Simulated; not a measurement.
# CH (quartet): correlated methods under varied settings at distance C1–H2 = 1.512 Å

Aim: run CH (quartet) at one geometry under a spread of methods and options, and see what each costs and gives.

The runs use an electronic-structure code, Gaussian basis; the settings change from run to run.

14 further runs of the same task are left out: 10 that didn't finish, 4 set aside as unsound or not needed. Runs told in other sessions of the task aren't counted.

### Step 1. The geometry

The geometry derives from a PBE0/def2-TZVP stationary point (not a proven minimum). One bond is set to the value named and the two fragments are kept rigid.

2 atoms, charge 0, spin multiplicity 4.

Atoms are counted from 1 here; the program's logs count them from 0.

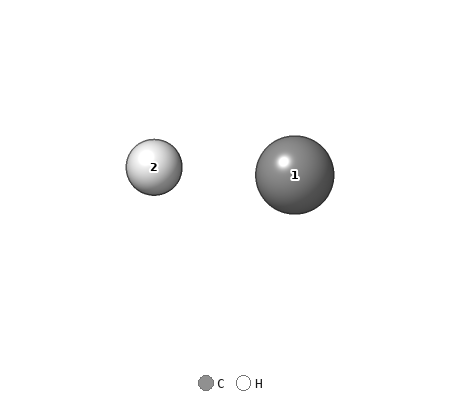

The structure; carbon grey, hydrogen white; atoms are numbered from 1 in the order of the file.

### Step 2. BCCD on ROHF/STO-3G

in.yaml

```yaml
crystal:
  periodic: [false, false, false]
  atoms:
    - {symbol: C, position_ang: [0.000000, 0.000000, 0.000000]}
    - {symbol: H, position_ang: [0.000000, 0.000000, 1.512000]}
basis:
  gaussian: {orbitals: STO-3G}
magnetization: {spin_polarized: false, initial_magnetization: 3}
correlation: {method: bccd, electrons: outside_noble_gas}
scf: {lower_state_search: light}
```

Launch:

```bash
$ dft run in.yaml --threads 1 --pin off --events-out ev --progress --plain --max-ram 2393MiB
```

The program printed:

```text
Functional definition: HF
  name "HF"
  cite "Fock, Z. Phys. 61, 126 (1930) doi:10.1007/BF01340294"
  parent pbe
  exchange = exact_x
  correlation = 0
71 factors; integrals over basis functions are off by at most 4.7e-6 eV
mean field evaluation 1: about -1025.2996 eV, gradient 6.2e0 eV
mean field evaluation 2: about -1025.3114 eV, gradient 6.2e0 eV
mean field evaluation 4: about -1025.9287 eV, gradient 1.1e0 eV
mean field evaluation 8: about -1026.0729 eV, gradient 4.7e-1 eV
mean field evaluation 16: about -1026.0857 eV, gradient 1.8e-7 eV
mean field -1026.08569913 eV, -37.7079539371 hartree, gradient 1.8e-7 eV, S^2 3.750000; 0 other end points of the search recorded, 0 dependent functions left out
mean field evaluation 32: about -1026.1097 eV, gradient 1.4e0 eV
1 core orbitals not correlated: weight in the atoms' cores, before any rotation towards them, 1.000 or more for the frozen orbitals, at most 0.000 for the correlated occupied ones
reference -1026.08569913 eV, -37.7079539371 hartree; 4, 1 occupied and 1, 4 virtual orbitals, 71 factors
second order -0.57639517 eV of doubles, -0.01304464 eV of singles
cycle   1  -0.87736602 eV  change   -2.9e-1 eV  update   5.9e-2
cycle   2  -1.14885412 eV  change   -2.7e-1 eV  update   3.1e-2
cycle   3  -1.16820356 eV  change   -1.9e-2 eV  update   9.0e-3
cycle   4  -1.18542793 eV  change   -1.7e-2 eV  update   2.1e-3
cycle   5  -1.17380568 eV  change    1.2e-2 eV  update   1.5e-3
cycle   6  -1.17992092 eV  change   -6.1e-3 eV  update   5.6e-4
cycle   7  -1.17856324 eV  change    1.4e-3 eV  update   1.7e-4
cycle   8  -1.17843525 eV  change    1.3e-4 eV  update   1.6e-5
cycle   9  -1.17846186 eV  change   -2.7e-5 eV  update   8.2e-6
cycle  10  -1.17846469 eV  change   -2.8e-6 eV  update   2.4e-6
Total energy: -1027.26416382 eV, -37.7512617158 hartree
```

Wall time 0.09 s (1 thread of INTEL XEON PLATINUM 8581C at 2.30GHz, shared host).

From the report: correlation -1.1785 eV; largest double amplitude 0.19.

### Step 3. CCSD on ROHF/cc-pVTZ

in.yaml

```yaml
crystal:
  periodic: [false, false, false]
  atoms:
    - {symbol: C, position_ang: [0.000000, 0.000000, 0.000000]}
    - {symbol: H, position_ang: [0.000000, 0.000000, 1.512000]}
basis:
  gaussian: {orbitals: cc-pVTZ}
magnetization: {spin_polarized: false, initial_magnetization: 3}
correlation: {method: ccsd, electrons: outside_noble_gas, diis_vectors: 1}
```

Same command.

The program printed:

```text
Functional definition: HF
  name "HF"
  cite "Fock, Z. Phys. 61, 126 (1930) doi:10.1007/BF01340294"
  parent pbe
  exchange = exact_x
  correlation = 0
248 factors; integrals over basis functions are off by at most 1.3e-3 eV
mean field evaluation 1: about -1039.1270 eV, gradient 7.8e0 eV
mean field evaluation 2: about -1039.1279 eV, gradient 7.8e0 eV
mean field evaluation 4: about -1040.0010 eV, gradient 1.3e0 eV
mean field evaluation 8: about -1040.1154 eV, gradient 1.9e-1 eV
mean field evaluation 16: about -1039.1270 eV, gradient 7.8e0 eV
mean field evaluation 32: about -1036.5624 eV, gradient 6.6e-2 eV
mean field evaluation 64: about -1036.5626 eV, gradient 1.7e-2 eV
mean field -1040.11632367 eV, -38.2235698787 hartree, gradient 1.3e-6 eV, S^2 3.750000; 0 other end points of the search recorded, 0 dependent functions left out
1 core orbitals not correlated: weight in the atoms' cores, before any rotation towards them, 1.000 or more for the frozen orbitals, at most 0.000 for the correlated occupied ones
reference -1040.11632367 eV, -38.2235698787 hartree; 4, 1 occupied and 39, 42 virtual orbitals, 248 factors
second order -2.37399592 eV of doubles, -0.06281050 eV of singles
cycle   1  -2.77799199 eV  change   -3.4e-1 eV  update   5.0e-2
cycle   2  -2.94434511 eV  change   -1.7e-1 eV  update   2.5e-2
cycle   3  -2.96891068 eV  change   -2.5e-2 eV  update   1.1e-2
cycle   4  -2.97578349 eV  change   -6.9e-3 eV  update   5.2e-3
cycle   5  -2.97519887 eV  change    5.8e-4 eV  update   2.5e-3
cycle   6  -2.97417449 eV  change    1.0e-3 eV  update   1.3e-3
cycle   7  -2.97331241 eV  change    8.6e-4 eV  update   6.6e-4
cycle   8  -2.97271858 eV  change    5.9e-4 eV  update   3.8e-4
cycle   9  -2.97244142 eV  change    2.8e-4 eV  update   2.2e-4
cycle  10  -2.97225255 eV  change    1.9e-4 eV  update   1.4e-4
cycle  11  -2.97216822 eV  change    8.4e-5 eV  update   9.0e-5
cycle  12  -2.97213055 eV  change    3.8e-5 eV  update   5.6e-5
cycle  13  -2.97213039 eV  change    1.5e-7 eV  update   3.2e-5
cycle  14  -2.97214071 eV  change   -1.0e-5 eV  update   2.0e-5
cycle  15  -2.97215047 eV  change   -9.8e-6 eV  update   1.2e-5
cycle  16  -2.97215821 eV  change   -7.7e-6 eV  update   8.0e-6
cycle  17  -2.97216128 eV  change   -3.1e-6 eV  update   4.7e-6
Total energy: -1043.08848495 eV, -38.3327947912 hartree
```

Run time: 0.42 s. Hardware: 1 thread of INTEL XEON PLATINUM 8581C at 2.30GHz, shared host.

From the report: correlation -2.9722 eV; T1 0.031; largest double amplitude 0.10.

### Step 4. CISD/def2-mTZVP

in.yaml

```yaml
crystal:
  periodic: [false, false, false]
  atoms:
    - {symbol: C, position_ang: [0.000000, 0.000000, 0.000000]}
    - {symbol: H, position_ang: [0.000000, 0.000000, 1.512000]}
basis:
  gaussian: {orbitals: def2-mTZVP}
magnetization: {spin_polarized: false, initial_magnetization: 3}
correlation: {active_space: {ras: {orbitals: [1, 3, 17], electrons: 5, max_holes: 2, max_particles: 2}, fixed_orbitals: true}}
```

The command is unchanged.

The program printed:

```text
Functional definition: HF
  name "HF"
  cite "Fock, Z. Phys. 61, 126 (1930) doi:10.1007/BF01340294"
  parent pbe
  exchange = exact_x
  correlation = 0
210 factors; integrals over basis functions are off by at most 8.3e-4 eV
mean field evaluation 1: about -1038.9538 eV, gradient 7.9e0 eV
mean field evaluation 2: about -1038.9541 eV, gradient 7.9e0 eV
mean field evaluation 4: about -1039.9455 eV, gradient 1.3e0 eV
mean field evaluation 8: about -1040.0401 eV, gradient 4.6e-1 eV
mean field evaluation 16: about -1040.0562 eV, gradient 2.9e-6 eV
mean field -1040.05621581 eV, -38.2213609555 hartree, gradient 2.9e-6 eV, S^2 3.750000; 0 other end points of the search recorded, 0 dependent functions left out
reference -1040.05621581 eV, -38.2213609555 hartree; 5, 2 occupied and 17, 20 virtual orbitals, 210 factors
state -1042.51196708 eV, -38.3116081502 hartree
Total energy: -1042.51196708 eV, -38.3116081502 hartree
```

Wall time 0.36 s (1 thread of INTEL XEON PLATINUM 8581C at 2.30GHz, shared host).

From the report: 1,284 determinants.

### Step 5. MP2 on UHF/pcseg-2

in.yaml

```yaml
crystal:
  periodic: [false, false, false]
  atoms:
    - {symbol: C, position_ang: [0.000000, 0.000000, 0.000000]}
    - {symbol: H, position_ang: [0.000000, 0.000000, 1.512000]}
basis:
  gaussian: {orbitals: pcseg-2}
magnetization: {spin_polarized: true, initial_magnetization: 3}
correlation: {method: mp2, electrons: outside_noble_gas}
```

Same command.

The program printed:

```text
Functional definition: HF
  name "HF"
  cite "Fock, Z. Phys. 61, 126 (1930) doi:10.1007/BF01340294"
  parent pbe
  exchange = exact_x
  correlation = 0
251 factors; integrals over basis functions are off by at most 1.3e-3 eV
mean field evaluation 1: about -1039.4876 eV, gradient 6.8e0 eV
mean field evaluation 2: about -1039.4919 eV, gradient 6.8e0 eV
mean field evaluation 4: about -1040.1186 eV, gradient 1.6e0 eV
mean field evaluation 8: about -1040.1904 eV, gradient 9.3e-3 eV
mean field -1040.19037470 eV, -38.2262912040 hartree, gradient 1.3e-6 eV, S^2 3.771442; 0 other end points of the search recorded, 0 dependent functions left out
1 core orbitals not correlated: weight in the atoms' cores, before any rotation towards them, 1.000 or more for the frozen orbitals, at most 0.000 for the correlated occupied ones
reference -1040.19037470 eV, -38.2262912040 hartree; 4, 1 occupied and 39, 42 virtual orbitals, 251 factors
second order -2.19225860 eV of doubles, -0.00000000 eV of singles
Total energy: -1042.38263330 eV, -38.3068552216 hartree
```

Wall time 0.09 s (1 thread of INTEL XEON PLATINUM 8581C at 2.30GHz, shared host).

From the report: ⟨S²⟩ of the determinant 3.771 (pure quartet: 3.75).

### Step 6. CASSCF(3,8)/cc-pVDZ

in.yaml

```yaml
crystal:
  periodic: [false, false, false]
  atoms:
    - {symbol: C, position_ang: [0.000000, 0.000000, 0.000000]}
    - {symbol: H, position_ang: [0.000000, 0.000000, 1.512000]}
basis:
  gaussian: {orbitals: cc-pVDZ}
magnetization: {spin_polarized: false, initial_magnetization: 3}
correlation: {active_space: {window: {electrons: 3, orbitals: 8}}}
output: {forces: true}
```

Same command.

The program printed:

```text
Functional definition: HF
  name "HF"
  cite "Fock, Z. Phys. 61, 126 (1930) doi:10.1007/BF01340294"
  parent pbe
  exchange = exact_x
  correlation = 0
177 factors; integrals over basis functions are off by at most 1.6e-3 eV
mean field evaluation 1: about -1039.0700 eV, gradient 7.7e0 eV
mean field evaluation 2: about -1039.0702 eV, gradient 7.7e0 eV
mean field evaluation 4: about -1039.8504 eV, gradient 1.2e0 eV
mean field evaluation 8: about -1039.9519 eV, gradient 3.0e-1 eV
mean field -1039.95470014 eV, -38.2176303236 hartree, gradient 2.6e-6 eV, S^2 3.750000; 0 other end points of the search recorded, 0 dependent functions left out
reference -1039.95470014 eV, -38.2176303236 hartree; 5, 2 occupied and 14, 17 virtual orbitals, 177 factors
state -1040.34386103 eV, -38.2319317225 hartree
the calculation of the forces begins
Total energy: -1040.34386103 eV, -38.2319317225 hartree
Atom 0 at     0.000000     0.000000     0.000000 Å, force    -0.000000    -0.000000     5.003725 eV/Å
Atom 1 at     0.000000     0.000000     1.512000 Å, force     0.000000     0.000000    -5.003725 eV/Å
Dipole moment:     0.000000    -0.000000     0.187741 e Å
```

It took 0.45 s on 1 thread of INTEL XEON PLATINUM 8581C at 2.30GHz, shared host.

From the report: 56 determinants; active occupations 0.99, 0.99, 0.99, 0.01, 0.00, 0.00, 0.00, 0.00.

### Step 7. BCCD(T) on UHF/cc-pVTZ

in.yaml

```yaml
crystal:
  periodic: [false, false, false]
  atoms:
    - {symbol: C, position_ang: [0.000000, 0.000000, 0.000000]}
    - {symbol: H, position_ang: [0.000000, 0.000000, 1.512000]}
basis:
  gaussian: {orbitals: cc-pVTZ}
magnetization: {spin_polarized: true, initial_magnetization: 3}
correlation: {method: bccd_t, electrons: outside_noble_gas}
output: {forces: true}
```

Launched as before.

The program printed:

```text
Functional definition: HF
  name "HF"
  cite "Fock, Z. Phys. 61, 126 (1930) doi:10.1007/BF01340294"
  parent pbe
  exchange = exact_x
  correlation = 0
248 factors; integrals over basis functions are off by at most 1.3e-3 eV
mean field evaluation 1: about -1039.5685 eV, gradient 7.0e0 eV
mean field evaluation 2: about -1039.5690 eV, gradient 7.0e0 eV
mean field evaluation 4: about -1040.1768 eV, gradient 1.6e0 eV
mean field evaluation 8: about -1040.2498 eV, gradient 8.6e-3 eV
mean field evaluation 16: about -1040.1771 eV, gradient 1.6e0 eV
mean field evaluation 32: about -1036.7198 eV, gradient 2.3e-4 eV
mean field -1040.24976995 eV, -38.2284739391 hartree, gradient 1.9e-6 eV, S^2 3.771187; 0 other end points of the search recorded, 0 dependent functions left out
1 core orbitals not correlated: weight in the atoms' cores, before any rotation towards them, 1.000 or more for the frozen orbitals, at most 0.000 for the correlated occupied ones
reference -1040.24976995 eV, -38.2284739391 hartree; 4, 1 occupied and 39, 42 virtual orbitals, 248 factors
second order -2.25871929 eV of doubles, -0.00000000 eV of singles
cycle   1  -2.63622379 eV  change   -3.8e-1 eV  update   5.4e-2
cycle   2  -2.82818927 eV  change   -1.9e-1 eV  update   2.9e-2
cycle   3  -2.84381309 eV  change   -1.6e-2 eV  update   1.1e-2
cycle   4  -2.84148877 eV  change    2.3e-3 eV  update   3.2e-3
cycle   5  -2.84167811 eV  change   -1.9e-4 eV  update   1.1e-3
cycle   6  -2.84096551 eV  change    7.1e-4 eV  update   4.5e-4
cycle   7  -2.84109594 eV  change   -1.3e-4 eV  update   2.3e-4
cycle   8  -2.84102609 eV  change    7.0e-5 eV  update   8.7e-5
cycle   9  -2.84101244 eV  change    1.4e-5 eV  update   2.1e-5
cycle  10  -2.84102677 eV  change   -1.4e-5 eV  update   7.0e-6
cycle  11  -2.84102774 eV  change   -9.7e-7 eV  update   4.2e-6
cycle  12  -2.84102812 eV  change   -3.8e-7 eV  update   2.5e-6
cycle  13  -2.84102759 eV  change    5.3e-7 eV  update   8.2e-7
perturbative correction -0.09556158 eV, -0.0035118233 hartree
the calculation of the forces begins
Total energy: -1043.18635912 eV, -38.3363916006 hartree
Atom 0 at     0.000000     0.000000     0.000000 Å, force     0.000000     0.000000     3.891131 eV/Å
Atom 1 at     0.000000     0.000000     1.512000 Å, force    -0.000000     0.000000    -3.891132 eV/Å
Dipole moment:     0.000000    -0.000000     0.208838 e Å
```

Wall time 1.3 s (1 thread of INTEL XEON PLATINUM 8581C at 2.30GHz, shared host).

From the report: ⟨S²⟩ of the determinant 3.771 (pure quartet: 3.75); correlation -2.9366 eV; largest double amplitude 0.10.

(Continued in part 2 of 2.)

Hardware used for the timed runs behind this: one thread of Intel Xeon Platinum 8581C. The machines were shared with other jobs. The program was a development build.
